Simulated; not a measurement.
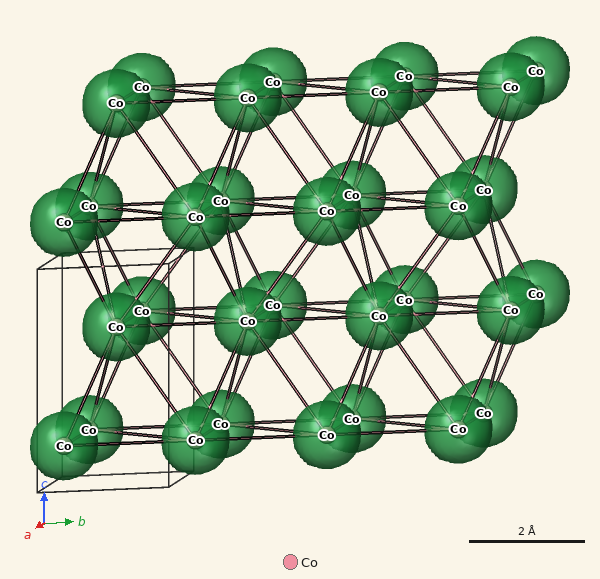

Figure. Co. Isosurfaces of the magnetisation density (up minus down) at +0.4 (green) and −0.4 e/Å³ (red), seen slightly off an axis. Sticks mark near contacts.

Space group P6₃/mmc; a structure from a database of computed crystals, not necessarily the ambient phase; the SCF solution may not be the lowest one; PAW files of the earlier set (soft_1); spin-polarised.

These are results of DFT LDA, scalar-relativistic, plane waves, PAW, not measurements.

Core electrons are frozen (PAW), and the valence fields are smoothed inside the atomic spheres.

```xyz
2
Lattice="2.4288 0.0000 0.0000 -1.2144 2.1034 0.0000 0.0000 0.0000 3.9178" Properties=species:S:1:pos:R:3 pbc="T T T"
Co    1.2144    0.7011    0.9794
Co    0.0000    1.4023    2.9383
```

Describe the spin distribution.

Answer. The spin density sits on Co: +1.6 μB (×2) in one cell of 2 atoms: parallel moments (a ferromagnetic arrangement) in this solution. The cell of the calculation (2 atoms) carries 3.0 μB of net spin moment. Only one sign reaches the isovalue.

The LDA single point behind this (2 atoms in its input) took 34 s of wall time on 2 threads of Arm Neoverse N1, with a peak memory of 0.55 GiB. Launch command: `dft run input.yaml --threads 2 --pin off --max-ram 4096MiB --backend cpu --events-out ev --progress --plain --runs-dir out`. The host was shared, and the program was a development build.
